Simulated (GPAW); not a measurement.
# The Nb L₃ edge of Nb₄C₃: what the core hole does

Nb₄C₃, cubic, space group Pm3̄m (No. 221); a = 4.471 Å. Nearest to the absorbing atom are six C at 2.24 Å. The Nb L₃ edge was computed with LDA in GPAW, from dipole transitions into the empty bands. The lines are broadened by a Gaussian of 1.66 eV full width that widens to 3.5 eV at 25 eV.

Both curves are for the same site and scaled to the same mean over the first 20 eV, so a change of the whole doesn't show. Each counts energy from its own Fermi level.

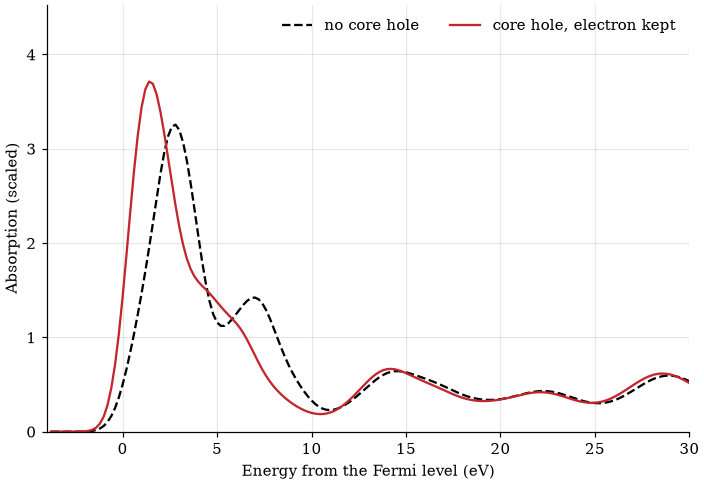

With the hole, the first 6 eV of the scaled curve hold 16 % more weight than without it. Point by point the curves differ by up to 53 % of the greatest height. One expects this: the hole pulls the empty states of its own atom down. A strong maximum moves from 2.8 to 1.5 eV. The L₂ edge, which follows at higher energy, isn't included. The holes repeat every 7.7 Å, close enough that they may still act on each other. The crystal has two inequivalent Nb sites; this is the curve of one of them, while a measurement adds them all. The run says nothing on whether this crystal structure is the stable one.

Run times and hardware (GPAW, LDA, Nb4C3, cutoff 430 eV), all on 4 MPI ranks of Arm Neoverse V2, shared host:

| run | atoms | k-mesh | spectrum's k-mesh | empty bands | core hole | wall time |
| --- | --- | --- | --- | --- | --- | --- |
| SCF | 7 | 6×6×6 | – | – | – | 17 s |
| core-level spectrum | 7 | 8×8×8 | 6×6×6 | 76 | – | 47 s |
| core-level spectrum | 28 | 4×4×4 | 4×4×4 | 295 | XCH | 16 min |
